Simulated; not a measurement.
# Heat capacity of Zr from its phonons

Zirconium (Zr), hexagonal, space group P6₃/mmc (No. 194), a = 3.185 Å and c = 5.110 Å. The phonons behind the curve were computed with PBE+D3(BJ) from force constants that density-functional perturbation theory gave on 3 × 3 × 2 wavevectors, at the computed lattice constants.

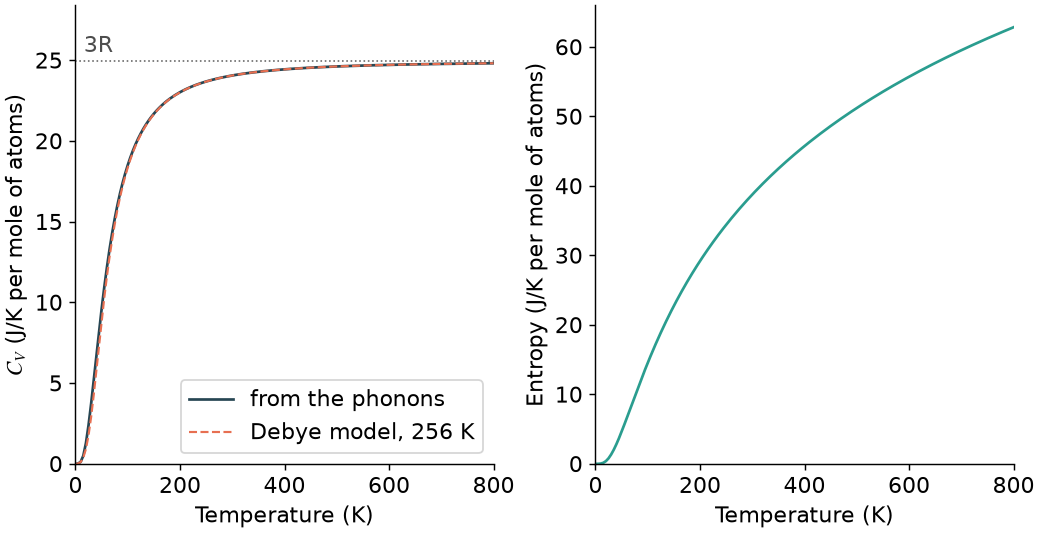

At 300 K the heat capacity is 24.1 J/K per mole of atoms, 96 % of the classical 3R = 24.9. Half of 3R is reached at 61 K and 90 % at 174 K. The highest phonon frequency is 212 cm⁻¹, which corresponds to 305 K: far below that temperature the stiffest modes are hardly excited. The dashed line is a Debye model with 256 K, taken from the second moment of the spectrum. It departs most near 35 K, where it is 0.9 J/K lower than the sum over the computed modes. The vibrational entropy at 300 K is 38.8 J/K per mole of atoms. The calculation is harmonic and at constant volume, so a measured heat capacity at constant pressure lies somewhat higher at high temperature.

The run (DFPT phonons, PBE+D3(BJ), Zr, 2 atoms, k-mesh 18×18×10, cutoff 420 eV, q-mesh 3×3×2) took 84 s on 8 threads of Arm Neoverse V2, shared host.
